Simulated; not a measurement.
# How the atoms sit in SrNbO₃

SrNbO₃ in the tetragonal space group P4/mbm, a = 5.640 Å and c = 4.049 Å. This is the relaxed structure, by PBEsol.

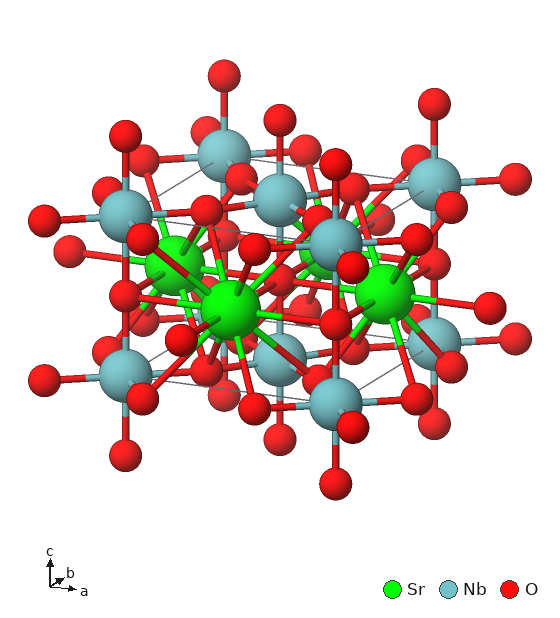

Atoms beyond the cell are drawn where they complete the neighbours of those inside.

Around each Sr lie twelve O, at the corners of a distorted cuboctahedron, eight at 2.65–2.82 Å and four at 3.04 Å. Around each Nb lie six O, at the corners of an octahedron, 2.01–2.02 Å away. The SrO₁₂ cuboctahedra share faces and corners with one another. The NbO₆ octahedra share corners with one another. Each O is bound to two Nb and four Sr. The bonds link all atoms into one three-dimensional net.

The conventional cell holds 2 formula units in 128.8 Å³, which makes a density of 5.89 g/cm³. The run says nothing on whether this crystal structure is the stable one.

Measured cost: 7.4 s on 4 threads of Intel Xeon 6975P-C (Granite Rapids), shared host (cell relaxation, PBEsol, SrNbO3, 10 atoms, k-mesh 6×6×10, cutoff 420 eV).
